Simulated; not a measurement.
# TaCl3F: one candidate of a structure search, part 2 of 3

Where does this trial cell of TaCl3F go when cell and atoms are let free?

DFT PBE, scalar-relativistic, plane waves, PAW.

## 4. Coarse relaxation

input.yaml: that of step 3 with these lines changed.

```diff
@@ -27 +27,6 @@
   spin_polarized: true
+relax:
+  adjacent_minimum: "off"
+  f_tol: 0.04
+  max_steps: 70
+  cell: { stress_tol: 0.4 }
```

Launch:

```console
dft run input.yaml --threads 1 --pin off --max-ram 2560MiB --backend cpu --events-out ev --progress --plain --runs-dir out
```

Log:

```text
Warning: RAYON_NUM_THREADS=1 ignored (pool sized by the plan → 1); use --threads N
Engine: dft, x86_64-unknown-linux-gnu
Pseudopotentials: kind: paw
Pseudopotential: Ta, paw, valence charge 13, recommended cutoff 420 eV (normal), Ta.paw
Pseudopotential: Cl, paw, valence charge 7, recommended cutoff 420 eV (normal), Cl.paw
Pseudopotential: F, paw, valence charge 7, recommended cutoff 420 eV (normal), F.paw
Functional definition: PBE
  parameter kappa = 0.804
  parameter beta = 0.06672455060314922
  exchange = pbe_x(kappa = kappa, mu = beta*pi^2/3)
  correlation = pbe_c(beta = beta)
Crystal: 5 atoms, lattice volume = 132.469 Å³
Basis set: ecut = 420 eV, 2599 PW (Γ), exchange–correlation on 72×72×72 points (8 copies of the dense FFT grid, shifted against one another)
Bands: 26, of which v1, the nominal top of the filled ones, is band 21 counted from 1 (20 counted from 0)
Symmetry: 6 space group operations
Space group: R3m (ITA 160), of the structure as read, at distance tolerance 5.1e-5 Å
Magnetic group: BNS 160.65 (UNI 1295), of the structure as read, at distance tolerance 5.1e-5 Å
k-points: 6 of 27 (time reversal used)
Non-local potential: Ta, projectors of the file, l = 0: 3, l = 1: 2, l = 2: 2, l = 3: 1
Non-local potential: Cl, projectors of the file, l = 0: 2, l = 1: 2, l = 2: 2
Non-local potential: F, projectors of the file, l = 0: 2, l = 1: 2, l = 2: 1
PAW form: soft (Blöchl's): semilocal exchange-correlation on the pseudo side does not see the compensation charge
PAW one-centre angular grid: Ta, 590 points (default); XC on 64 Gauss nodes
PAW one-centre angular grid: Cl, 110 points (default); XC on 64 Gauss nodes
PAW one-centre angular grid: F, 110 points (default); XC on 64 Gauss nodes
Initial density: superposition of atomic densities (chi_scale 0.1, normalization cell, long waves kept (reshape's long-wave potential 0.19 eV rms))
Starting moments: Σ|m| = 1 μB on 1 of 5 sites
Initial wavefunctions: pseudopotential atomic-orbital guess
Functional: x = pbe(κ = 0.804, μ = 0.2195149727645171), c = pbe(β = 0.06672455060314922)
SCF iter   1: F=—  HF=-13997.860232 eV  |F-HF|=—  |Δ(HF+E_count)|=         —  Δρ=1.74e-1 (↑1.61e-1 ↓1.74e-1)  dr2=3.60e2  dr2_m=2.29e-1  M=0.464 μB ∫|m|=0.488 μB  β_m=0.30  ethr=3.10e-3  ⟨swp⟩=6.2  Hψ=1516  notcnv=0
preconditioner: auto → Kerker (q_TF=auto, 2.244 Å⁻¹)  [metal: Δε(μ)=0.064 eV  Ē_g=7.145 eV  σ=0.100 eV  W_gap=0.33  n_scr=20 (ndim 8)  ℏωp=18.0 eV  f_vac=0.068  D(μ)=4.84/eV (n_scr^D=32)]
spin=Collinear: Kerker preconditioning applied to the charge; magnetization (m = ρ↑ − ρ↓) channel mixes plain (no charge-response kernel on spin).
SCF iter   2: F=—  HF=-13963.412567 eV  |F-HF|=—  |Δ(HF+E_count)|=    3.44e1  Δρ=4.17e-2 (↑4.17e-2 ↓4.11e-2)  dr2=7.41e0  dr2_m=1.25e-1  M=1.694 μB ∫|m|=1.694 μB  β_m=1.00  ethr=3.10e-3  ⟨swp⟩=4.9  Hψ=1047  notcnv=0  defer=9
SCF iter   3: F=—  HF=-13962.697407 eV  |F-HF|=—  |Δ(HF+E_count)|=   7.15e-1  Δρ=3.11e-2 (↑3.11e-2 ↓2.95e-2)  dr2=5.01e0  dr2_m=2.68e-1  M=3.004 μB ∫|m|=3.016 μB  β_m=1.00  ethr=3.10e-3  ⟨swp⟩=3.2  Hψ=690  notcnv=0
SCF iter   4: F=—  HF=-13961.642717 eV  |F-HF|=—  |Δ(HF+E_count)|=    1.05e0  Δρ=1.31e-2 (↑1.31e-2 ↓1.23e-2)  dr2=5.47e-1  dr2_m=2.90e-2  M=3.152 μB ∫|m|=3.300 μB  β_m=1.00  ethr=3.10e-3  ⟨swp⟩=3.0  Hψ=703  notcnv=0  defer=10
SCF iter   5: F=—  HF=-13961.671305 eV  |F-HF|=—  |Δ(HF+E_count)|=   2.86e-2  Δρ=8.16e-3 (↑8.16e-3 ↓7.72e-3)  dr2=2.85e-1  dr2_m=1.09e-2  M=3.314 μB ∫|m|=3.552 μB  β_m=0.30  ethr=1.33e-3  ⟨swp⟩=2.4  Hψ=365  notcnv=0  defer=9
Mixer restart at iter 5: flushing history
spin-set hold released at iteration 5 (site moments contracting): the magnetisation degrees of freedom join the quasi-Newton model from the next iteration; the mixer history was flushed
SCF iter   6: F=—  HF=-13961.667799 eV  |F-HF|=—  |Δ(HF+E_count)|=   3.51e-3  Δρ=6.02e-3 (↑5.91e-3 ↓6.02e-3)  dr2=1.75e-1  dr2_m=8.20e-3  M=3.295 μB ∫|m|=3.577 μB  β_m=0.65  ethr=6.96e-4  ⟨swp⟩=1.0  Hψ=343  notcnv=0  defer=9
SCF iter   7: F=—  HF=-13961.691593 eV  |F-HF|=—  |Δ(HF+E_count)|=   2.38e-2  Δρ=3.58e-3 (↑3.58e-3 ↓1.61e-3)  dr2=4.00e-2  dr2_m=4.69e-3  M=3.279 μB ∫|m|=3.718 μB  β_m=0.82  ethr=4.26e-4  ⟨swp⟩=2.4  Hψ=457  notcnv=0  defer=9
SCF iter   8: F=—  HF=-13961.711484 eV  |F-HF|=—  |Δ(HF+E_count)|=   1.99e-2  Δρ=3.33e-3 (↑3.33e-3 ↓3.07e-3)  dr2=5.31e-2  dr2_m=2.68e-3  M=3.160 μB ∫|m|=3.739 μB  β_m=0.66  ethr=9.75e-5  ⟨swp⟩=2.2  Hψ=573  notcnv=0  defer=9
SCF iter   9: F=—  HF=-13961.706555 eV  |F-HF|=—  |Δ(HF+E_count)|=   4.93e-3  Δρ=1.53e-3 (↑1.53e-3 ↓4.89e-4)  dr2=2.03e-3  dr2_m=8.35e-4  M=3.213 μB ∫|m|=3.801 μB  β_m=0.83  ethr=9.75e-5  ⟨swp⟩=2.0  Hψ=500  notcnv=0  defer=9
SCF iter  10: F=—  HF=-13961.709818 eV  |F-HF|=—  |Δ(HF+E_count)|=   3.26e-3  Δρ=7.38e-4 (↑7.38e-4 ↓2.08e-4)  dr2=5.84e-4  dr2_m=1.53e-4  M=3.182 μB ∫|m|=3.809 μB  β_m=0.92  ethr=4.95e-6  ⟨swp⟩=2.0  Hψ=581  notcnv=0  defer=10
SCF iter  11: F=—  HF=-13961.710359 eV  |F-HF|=—  |Δ(HF+E_count)|=   5.40e-4  Δρ=2.33e-4 (↑2.33e-4 ↓1.03e-4)  dr2=9.41e-5  dr2_m=1.14e-5  M=3.174 μB ∫|m|=3.808 μB  β_m=0.96  ethr=1.42e-6  ⟨swp⟩=2.1  Hψ=567  notcnv=0  defer=10
SCF iter  12: F=—  HF=-13961.710403 eV  |F-HF|=—  |Δ(HF+E_count)|=   4.41e-5  Δρ=9.85e-5 (↑9.85e-5 ↓7.27e-5)  dr2=2.42e-5  dr2_m=1.15e-6  M=3.174 μB ∫|m|=3.806 μB  β_m=0.93  ethr=2.29e-7  ⟨swp⟩=2.0  Hψ=510  notcnv=0  defer=10
SCF iter  13: F=—  HF=-13961.710407 eV  |F-HF|=—  |Δ(HF+E_count)|=   4.06e-6  Δρ=2.60e-5 (↑2.60e-5 ↓2.33e-5)  dr2=2.63e-6  dr2_m=2.06e-7  M=3.173 μB ∫|m|=3.805 μB  β_m=0.97  ethr=5.90e-8  ⟨swp⟩=2.0  Hψ=500  notcnv=0  defer=10
SCF iter  14: F=—  HF=-13961.710409 eV  |F-HF|=—  |Δ(HF+E_count)|=   2.33e-6  Δρ=1.32e-5 (↑1.32e-5 ↓6.20e-6)  dr2=3.12e-7  dr2_m=6.74e-8  M=3.173 μB ∫|m|=3.806 μB  β_m=0.98  ethr=6.41e-9  ⟨swp⟩=2.0  Hψ=450  notcnv=0  defer=10
iter 15 did not close the SCF: its close was put off for a magnetic moment that had not settled (scf_convergence_deferred on its scf_iter line)
SCF iter  15: F=-13961.710409 eV  HF=-13961.710409 eV  |F-HF|=1.00e-8  |Δ(HF+E_count)|=   2.87e-7  Δρ=4.54e-6 (↑4.54e-6 ↓1.76e-6)  dr2=3.43e-8  dr2_m=6.73e-9  M=3.173 μB ∫|m|=3.806 μB  β_m=0.99  ethr=2.44e-10  ⟨swp⟩=7.7  Hψ=1403  notcnv=0
SCF iter  16: F=-13961.710409 eV  HF=-13961.710409 eV  |F-HF|=1.66e-9  |Δ(HF+E_count)|=   2.06e-8  Δρ=8.53e-7 (↑8.53e-7 ↓6.57e-7)  dr2=7.18e-9  dr2_m=9.58e-11  M=3.173 μB ∫|m|=3.806 μB  ethr=8.36e-11  ⟨swp⟩=1.9  Hψ=1007  notcnv=0
SCF 1 converged in 16 iterations: F = -13961.710409 eV  dr2 = 7.18e-9
relax step   1: F+E_penalty+E_count = -13961.71040935 eV  Δ(F+E_penalty+E_count) = +0.000e0 eV  max|allowed force component| = 1.502e1 eV/Å  Δτ_max = 0.0000 Å  P = +24.827 GPa  Ω = 132.469 Å³  (16 SCF iters, dr2 threshold 1.00e-7 eV, accepted)
[... from here on, the SCF cycles and remarks between the steps are left out ...]
relax step   2: F+E_penalty+E_count = -13968.02666032 eV  Δ(F+E_penalty+E_count) = -6.316e0 eV  max|allowed force component| = 8.354e0 eV/Å  Δτ_max = 0.1991 Å  P = +11.331 GPa  Ω = 126.453 Å³  energy of the carried Pulay correction = +3.436e-3 eV  (12 SCF iters, dr2 threshold 5.00e-7 eV, accepted)
relax step   3: F+E_penalty+E_count = -13972.43744636 eV  Δ(F+E_penalty+E_count) = -4.411e0 eV  max|allowed force component| = 4.307e0 eV/Å  Δτ_max = 0.1950 Å  P = +1.672 GPa  Ω = 123.385 Å³  energy of the carried Pulay correction = +5.250e-3 eV  (13 SCF iters, dr2 threshold 5.00e-7 eV, accepted)
relax step   4: F+E_penalty+E_count = -13976.16143893 eV  Δ(F+E_penalty+E_count) = -3.724e0 eV  max|allowed force component| = 5.148e0 eV/Å  Δτ_max = 0.1964 Å  P = -0.651 GPa  Ω = 120.886 Å³  energy of the carried Pulay correction = +6.760e-3 eV  (10 SCF iters, dr2 threshold 5.00e-7 eV, accepted)
relax step   5: F+E_penalty+E_count = -13977.61001886 eV  Δ(F+E_penalty+E_count) = -1.449e0 eV  max|allowed force component| = 1.825e0 eV/Å  Δτ_max = 0.1987 Å  P = +7.909 GPa  Ω = 119.522 Å³  energy of the carried Pulay correction = +7.597e-3 eV  (10 SCF iters, dr2 threshold 5.00e-7 eV, accepted)
relax step   6: F+E_penalty+E_count = -13978.74120869 eV  Δ(F+E_penalty+E_count) = -1.131e0 eV  max|allowed force component| = 1.704e0 eV/Å  Δτ_max = 0.2000 Å  P = +3.797 GPa  Ω = 122.177 Å³  energy of the carried Pulay correction = +5.976e-3 eV  (16 SCF iters, dr2 threshold 5.00e-7 eV, accepted)
relax step   7: F+E_penalty+E_count = -13979.48897153 eV  Δ(F+E_penalty+E_count) = -7.478e-1 eV  max|allowed force component| = 1.161e0 eV/Å  Δτ_max = 0.1950 Å  P = +2.874 GPa  Ω = 125.186 Å³  energy of the carried Pulay correction = +4.180e-3 eV  (9 SCF iters, dr2 threshold 5.00e-7 eV, accepted)
relax step   8: F+E_penalty+E_count = -13979.86920705 eV  Δ(F+E_penalty+E_count) = -3.802e-1 eV  max|allowed force component| = 8.195e-1 eV/Å  Δτ_max = 0.1958 Å  P = +0.570 GPa  Ω = 128.821 Å³  energy of the carried Pulay correction = +2.064e-3 eV  (9 SCF iters, dr2 threshold 5.00e-7 eV, accepted)
relax step   9: F+E_penalty+E_count = -13980.05272005 eV  Δ(F+E_penalty+E_count) = -1.835e-1 eV  max|allowed force component| = 7.113e-1 eV/Å  Δτ_max = 0.1966 Å  P = -0.103 GPa  Ω = 129.267 Å³  energy of the carried Pulay correction = +1.809e-3 eV  (8 SCF iters, dr2 threshold 5.00e-7 eV, accepted)
relax step  10: F+E_penalty+E_count = -13980.24781984 eV  Δ(F+E_penalty+E_count) = -1.951e-1 eV  max|allowed force component| = 8.856e-1 eV/Å  Δτ_max = 0.1948 Å  P = -0.018 GPa  Ω = 128.409 Å³  energy of the carried Pulay correction = +2.301e-3 eV  (8 SCF iters, dr2 threshold 5.00e-7 eV, accepted)
relax step  11: F+E_penalty+E_count = -13980.55357523 eV  Δ(F+E_penalty+E_count) = -3.058e-1 eV  max|allowed force component| = 1.427e0 eV/Å  Δτ_max = 0.1951 Å  P = -0.325 GPa  Ω = 125.870 Å³  energy of the carried Pulay correction = +3.777e-3 eV  (9 SCF iters, dr2 threshold 5.00e-7 eV, accepted)
relax step  12: F+E_penalty+E_count = -13981.18841136 eV  Δ(F+E_penalty+E_count) = -6.348e-1 eV  max|allowed force component| = 3.437e0 eV/Å  Δτ_max = 0.1950 Å  P = -0.629 GPa  Ω = 122.757 Å³  energy of the carried Pulay correction = +5.627e-3 eV  (10 SCF iters, dr2 threshold 5.00e-7 eV, accepted)
relax step  13: F+E_penalty+E_count = -13982.32892582 eV  Δ(F+E_penalty+E_count) = -1.141e0 eV  max|allowed force component| = 4.004e0 eV/Å  Δτ_max = 0.1958 Å  P = -0.758 GPa  Ω = 119.132 Å³  energy of the carried Pulay correction = +7.838e-3 eV  (9 SCF iters, dr2 threshold 5.00e-7 eV, accepted)
relax step  14: F+E_penalty+E_count = -13983.29632700 eV  Δ(F+E_penalty+E_count) = -9.674e-1 eV  max|allowed force component| = 2.504e0 eV/Å  Δτ_max = 0.1950 Å  P = +1.308 GPa  Ω = 116.501 Å³  energy of the carried Pulay correction = +9.484e-3 eV  (9 SCF iters, dr2 threshold 5.00e-7 eV, accepted)
relax step  15: F+E_penalty+E_count = -13983.28942730 eV  Δ(F+E_penalty+E_count) = +6.900e-3 eV  max|allowed force component| = 4.296e0 eV/Å  Δτ_max = 0.1910 Å  P = +5.620 GPa  Ω = 119.037 Å³  energy of the carried Pulay correction = +7.897e-3 eV  (9 SCF iters, dr2 threshold 5.00e-7 eV, rejected (line search))
relax step  16: F+E_penalty+E_count = -13983.53184201 eV  Δ(F+E_penalty+E_count) = -2.355e-1 eV  max|allowed force component| = 1.251e0 eV/Å  Δτ_max = 0.0936 Å  P = +0.516 GPa  Ω = 122.382 Å³  energy of the carried Pulay correction = +5.853e-3 eV  (10 SCF iters, accepted)
relax step  17: F+E_penalty+E_count = -13983.61705389 eV  Δ(F+E_penalty+E_count) = -8.521e-2 eV  max|allowed force component| = 8.820e-1 eV/Å  Δτ_max = 0.1000 Å  P = +0.602 GPa  Ω = 127.040 Å³  energy of the carried Pulay correction = +3.093e-3 eV  (8 SCF iters, dr2 threshold 5.00e-7 eV, accepted)
relax step  18: F+E_penalty+E_count = -13983.69191715 eV  Δ(F+E_penalty+E_count) = -7.486e-2 eV  max|allowed force component| = 4.565e-1 eV/Å  Δτ_max = 0.1482 Å  P = +0.941 GPa  Ω = 132.642 Å³  energy of the carried Pulay correction = -9.666e-5 eV  (8 SCF iters, dr2 threshold 5.00e-7 eV, accepted)
relax step  19: F+E_penalty+E_count = -13983.75457405 eV  Δ(F+E_penalty+E_count) = -6.266e-2 eV  max|allowed force component| = 1.244e-1 eV/Å  Δτ_max = 0.1970 Å  P = +0.553 GPa  Ω = 143.358 Å³  energy of the carried Pulay correction = -5.838e-3 eV  (9 SCF iters, dr2 threshold 5.00e-7 eV, accepted)
relax step  20: F+E_penalty+E_count = -13983.78101630 eV  Δ(F+E_penalty+E_count) = -2.644e-2 eV  max|allowed force component| = 1.053e-1 eV/Å  Δτ_max = 0.0986 Å  P = +0.122 GPa  Ω = 149.372 Å³  energy of the carried Pulay correction = -8.869e-3 eV  (9 SCF iters, dr2 threshold 5.00e-7 eV, accepted)
relax step  21: F+E_penalty+E_count = -13983.79053916 eV  Δ(F+E_penalty+E_count) = -9.523e-3 eV  max|allowed force component| = 3.963e-1 eV/Å  Δτ_max = 0.1557 Å  P = +0.423 GPa  Ω = 154.873 Å³  energy of the carried Pulay correction = -1.153e-2 eV  (10 SCF iters, dr2 threshold 5.00e-7 eV, accepted)
relax step  22: F+E_penalty+E_count = -13983.79409912 eV  Δ(F+E_penalty+E_count) = -3.560e-3 eV  max|allowed force component| = 3.100e-2 eV/Å  Δτ_max = 0.0154 Å  P = -0.072 GPa  Ω = 157.273 Å³  energy of the carried Pulay correction = -1.266e-2 eV  (8 SCF iters, dr2 threshold 5.00e-7 eV, accepted)
relax step  23: F+E_penalty+E_count = -13983.86110184 eV  Δ(F+E_penalty+E_count) = -6.700e-2 eV  max|allowed force component| = 3.946e-2 eV/Å  Δτ_max = 0.0000 Å  P = +0.534 GPa  Ω = 157.273 Å³  stress off target by 7.24e-1 GPa  SCF on the basis re-selected at this cell (its energy is not comparable with the rows above)  (7 SCF iters)
relax step  24: F+E_penalty+E_count = -13983.88407390 eV  Δ(F+E_penalty+E_count) = -2.297e-2 eV  max|allowed force component| = 1.518e-1 eV/Å  Δτ_max = 0.0390 Å  P = -0.094 GPa  Ω = 167.734 Å³  energy of the carried Pulay correction = -7.833e-3 eV  (9 SCF iters, dr2 threshold 5.00e-7 eV, accepted)
relax step  25: F+E_penalty+E_count = -13983.88016768 eV  Δ(F+E_penalty+E_count) = +3.906e-3 eV  max|allowed force component| = 2.008e-1 eV/Å  Δτ_max = 0.0619 Å  P = +0.302 GPa  Ω = 178.780 Å³  energy of the carried Pulay correction = -2.027e-2 eV  (9 SCF iters, dr2 threshold 5.00e-7 eV, accepted)
relax step  26: F+E_penalty+E_count = -13983.88313460 eV  Δ(F+E_penalty+E_count) = -2.967e-3 eV  max|allowed force component| = 6.173e-2 eV/Å  Δτ_max = 0.0152 Å  P = +0.010 GPa  Ω = 177.518 Å³  energy of the carried Pulay correction = -1.886e-2 eV  (8 SCF iters, dr2 threshold 5.00e-7 eV, accepted)
relax step  27: F+E_penalty+E_count = -13983.88236466 eV  Δ(F+E_penalty+E_count) = +7.699e-4 eV  max|allowed force component| = 9.727e-3 eV/Å  Δτ_max = 0.0064 Å  P = -0.010 GPa  Ω = 178.283 Å³  energy of the carried Pulay correction = -1.973e-2 eV  (8 SCF iters, dr2 threshold 2.38e-7 eV, accepted)
relax step  28: F+E_penalty+E_count = -13983.90727521 eV  Δ(F+E_penalty+E_count) = -2.491e-2 eV  max|allowed force component| = 6.026e-3 eV/Å  Δτ_max = 0.0000 Å  P = +0.108 GPa  Ω = 178.283 Å³  stress off target by 1.41e-1 GPa  SCF on the basis re-selected at this cell (its energy is not comparable with the rows above)  (7 SCF iters)
basis re-selected at this cell: Δ(F+E_penalty+E_count) = -2.491e-2 eV, ΔP = +0.118 GPa vs the last step (what re-selecting the basis moved, of the pressure what is left beyond the Pulay correction that the steps carried, after the strain that the cell walked since its last selection, with what the two solves' SCF thresholds leave and, on support functions, any second-order correction that the steps lacked; it is no measure of the basis error at this ecutwfc). This SCF's stress stands 1.41e-1 GPa from its target on what of the cell is left free (relax.cell.stress_tol is 4.00e-1 GPa) and its largest allowed force component is 6.03e-3 eV/Å (relax.f_tol is 4.00e-2 eV/Å): within both
SCF converged after 7 iterations
Magnetization: 1.0000 μB (21.0000 up, 20.0000 down)
Absolute magnetization: 1.0725 μB (∫|ρ↑−ρ↓|, with the PAW one-centre terms)
Spin contamination: 0.0045 ħ² per cell (⟨S²⟩ above its minimum at these occupations)
Per-site moments (μB) at R_I (Å): [(0.31113556622647437, 0.7707879529550813), (0.022535787090619246, 0.9405786331294349), (0.022535787090619243, 0.9405786331294352), (0.022535787090619274, 0.9405786331294352), (0.014140701102356004, 0.7707879529550813)]
Free energy (F): -13983.907275 eV
Harris-Foulkes:  -13983.907275 eV  (|F-HF|=2.79e-9)
Internal energy: -13983.863702 eV  (E = F + TS)
E sigma→0 (E₀):  -13983.885488 eV
Entropy (-TS):   -0.043574 eV (-8.715 meV/atom)
Fermi energy:    2.803449 eV
--- Per-component energies (eV) ---
  E_band       = -538.809752
  E_kinetic    = 1050.150175
  E_local      = -3690.607028  (includes V_loc(G=0)·N_el)
  E_nonlocal   = 173.687449
  E_hartree    = 1381.804015
  E_xc         = -615.498255
  E_vxc        = -666.517321  (∫ρ·V_xc dr)
  E_paw        = -10574.721253  (= ΣΔE_a)
  E_vpaw       = -169.134070  (= ΣTr[D̂ρ^β])
  E_aug_tail   = 0.002500  (compensation charges beyond the density's cutoff)
  E_ewald      = -1708.681304
  E_smearing   = -0.043574  (= −TS)
  E_closure    = -0.000000  (closes the sum)
  Σ components = -13983.907275   (vs F -13983.907275, Δ=0.00e0)
--- Forces (eV/Å), atoms counted from 1 ---
  atom   1  Ta    -0.00000000     0.00000000    -0.00381121
  atom   2  Cl    -0.00000000    -0.00098473    -0.00073374
  atom   3  Cl     0.00085280     0.00049236    -0.00073374
  atom   4  Cl    -0.00085280     0.00049236    -0.00073374
  atom   5  F     -0.00000000     0.00000000     0.00602888
  max |Σ_I F_I| component: 1.64e-5 eV/Å
--- Stress (GPa, compression-positive) ---
        0.140685       0.000000      -0.000000
        0.000000       0.140685       0.000000
       -0.000000       0.000000       0.043851
  P = ⅓ Tr σ = 0.1084 GPa (1.084 kbar)
--- Band table (eV; the first three rows and the last of 12) ---
  k-point 0 ↑: bands = ["-67.6838", "-34.5798", "-34.2771", "-34.2771", "-22.7213", "-14.2822", "-13.9367", "-13.9367", "-5.1699", "-4.4861", "-4.4861", "-3.8512", "-3.1024", "-3.1024", "-2.6024", "-2.6024", "-1.9554", "-1.7193", "-1.7193", "-1.4588", "2.7184", "2.7184", "3.9165", "4.0667", "4.0667", "4.5139"]
[... 3 lines left out ...]
--- Relaxed structure (26 steps of the walk, 25 accepted, 2 SCFs on fresh bases) ---
  F+E_penalty+E_count = -13983.90727521 eV   max|allowed force component| = 6.026e-3 eV/Å   (the final SCF, on the basis selected at the relaxed cell)
  cell:  # Å, volume = 178.2830 Å³
    - [3.7613003293900067, 2.1715877576763485, 3.637837318034197]
    - [-3.7613003293900067, 2.1715877576763485, 3.637837318034197]
    - [-3.571882950544253e-33, -4.343175515352698, 3.637837318034197]
  atoms:
    - { symbol: Ta, position: [1.048351467590259, 1.048351467590259, 1.0483514675902588] }
    - { symbol: Cl, position: [0.28800396484617563, 0.28800396484617563, 0.799905959143734] }
    - { symbol: Cl, position: [0.7999059591437341, 0.28800396484617563, 0.28800396484617563] }
    - { symbol: Cl, position: [0.28800396484617563, 0.7999059591437341, 0.28800396484617563] }
    - { symbol: F, position: [0.8771346435736554, 0.8771346435736554, 0.8771346435736554] }
--- Löwdin populations: 5 sites ---
  site symbol       q [e]    m [muB]
     0     Ta     11.6696     0.8382
     1     Cl      7.2402     0.0321
     2     Cl      7.2402     0.0321
     3     Cl      7.2402     0.0321
     4      F      7.3869     0.0166
  spilling = 0.005434 (of n_electrons = 41.000000)
```

It took 5.8 min on 1 thread of Intel Xeon at 2.50GHz (Skylake/Cascade Lake), shared host; peak memory 0.42 GiB.

The steps of the relaxation:

| step | energy from step 1 (eV/cell) | largest force component (eV/Å) | pressure (GPa) | volume (Å³) |
| --- | --- | --- | --- | --- |
| 1 | 0.0000 | 15.0152 | 24.83 | 132.47 |
| 2 | -6.3163 | 8.3537 | 11.33 | 126.45 |
| 3 | -10.7270 | 4.3072 | 1.67 | 123.39 |
| 4 | -14.4510 | 5.1484 | -0.65 | 120.89 |
| 5 | -15.8996 | 1.8247 | 7.91 | 119.52 |
| 6 | -17.0308 | 1.7037 | 3.80 | 122.18 |
| 7 | -17.7786 | 1.1611 | 2.87 | 125.19 |
| 8 | -18.1588 | 0.8195 | 0.57 | 128.82 |
| 9 | -18.3423 | 0.7113 | -0.10 | 129.27 |
| 10 | -18.5374 | 0.8856 | -0.02 | 128.41 |
| 11 | -18.8432 | 1.4275 | -0.32 | 125.87 |
| 12 | -19.4780 | 3.4374 | -0.63 | 122.76 |
| 13 | -20.6185 | 4.0037 | -0.76 | 119.13 |
| 14 | -21.5859 | 2.5040 | 1.31 | 116.50 |
| 15 | -21.5790 | 4.2960 | 5.62 | 119.04 |
| 16 | -21.8214 | 1.2509 | 0.52 | 122.38 |
| 17 | -21.9066 | 0.8820 | 0.60 | 127.04 |
| 18 | -21.9815 | 0.4565 | 0.94 | 132.64 |
| 19 | -22.0442 | 0.1244 | 0.55 | 143.36 |
| 20 | -22.0706 | 0.1053 | 0.12 | 149.37 |
| 21 | -22.0801 | 0.3963 | 0.42 | 154.87 |
| 22 | -22.0837 | 0.0310 | -0.07 | 157.27 |
| 23 | -22.1507 | 0.0395 | 0.53 | 157.27 |
| 24 | -22.1737 | 0.1518 | -0.09 | 167.73 |
| 25 | -22.1698 | 0.2008 | 0.30 | 178.78 |
| 26 | -22.1727 | 0.0617 | 0.01 | 177.52 |
| 27 | -22.1720 | 0.0097 | -0.01 | 178.28 |
| 28 | -22.1969 | 0.0060 | 0.11 | 178.28 |

Step 1 is the start. Steps 23, 28 each repeat the geometry before them on a plane-wave basis chosen anew, so the energy can jump there without any move. Step 15 was tried and not accepted. The walk judges its steps with a correction for the finite basis (Pulay term) that this column leaves out, so accepted steps can climb here and lower ones be refused.

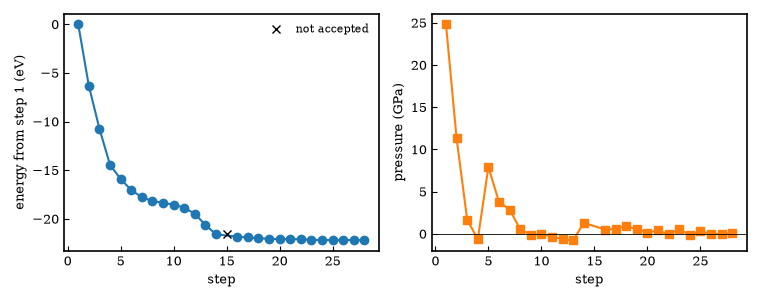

Energy and pressure along the relaxation.

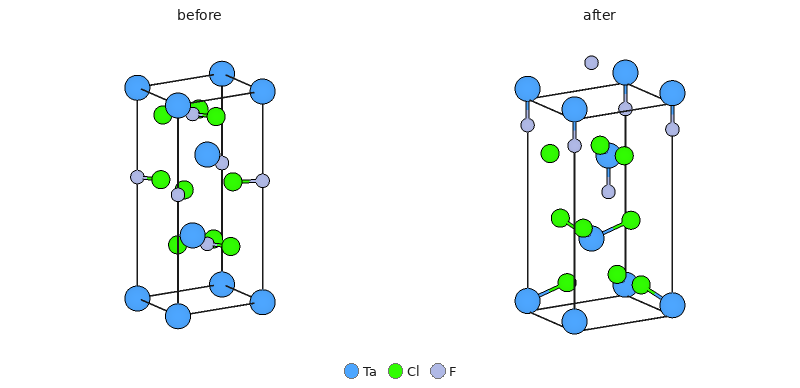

The structure before (left) and after (right) the relaxation, drawn at the same scale.

Lengths and angles in the start's conventional setting:

|  | before | after | change |
| --- | --- | --- | --- |
| a (Å) | 6.506 | 7.523 | +15.6 % |
| b (Å) | 6.506 | 7.523 | +15.6 % |
| c (Å) | 10.842 | 10.914 | +0.7 % |
| volume (Å³/atom) | 26.49 | 35.66 | +34.6 % |
| shortest distance (Å) | 1.595 | 1.869 | +17.2 % |
| space group (0.01 Å) | R3m | R3m | same |

The end holds layers, chains or molecules that no bond joins, and this functional has no dispersion term, so the space between them comes out too large.

Forces and stress were held to the start's 6 operations: a distortion of lower symmetry was not tested.

Site by site:

```
atom  moment in the atom's sphere (μB)  Löwdin electrons
 Ta1                              0.31             11.67
 Cl2                              0.02              7.24
 Cl3                              0.02              7.24
 Cl4                              0.02              7.24
  F5                              0.01              7.39
```

The Löwdin counts miss 0.22 of the 41 electrons, which the atomic orbitals do not span, so they are no charges.

[end of part 2 of 3]
